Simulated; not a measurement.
# Bi₂TeO₂: crystal structure

Bi₂TeO₂ in the tetragonal space group I4/mmm; a = 3.936 Å and c = 12.508 Å. Cell and atoms were relaxed with LDA.

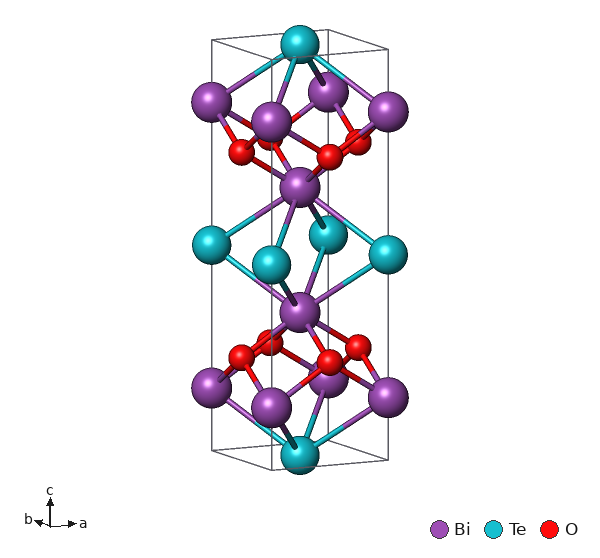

An atom on a face belongs half to this cell, one on an edge a quarter and one at a corner an eighth, since the neighbouring cells share it. That gives:

```
element       place  drawn  share of each  atoms
     Bi  on an edge      8            1/4      2
     Bi      inside      2              1      2
     Te  on an edge      4            1/4      1
     Te   on a face      2            1/2      1
      O   on a face      8            1/2      4
```

So the cell holds 4 Bi, 2 Te and 4 O, which is two formula units of Bi₂TeO₂.

Its volume is 193.77 Å³ and the atoms in it weigh 1155.12 u, so the density is 1155.12 × 1.6605 / 193.77 = 9.90 g/cm³.

Measured cost: 2.7 min on 1 thread of AMD EPYC 9R45 (Zen 5), shared host (cell relaxation, LDA, Bi2TeO2, 5 atoms, k-mesh 10×10×10, cutoff 420 eV).
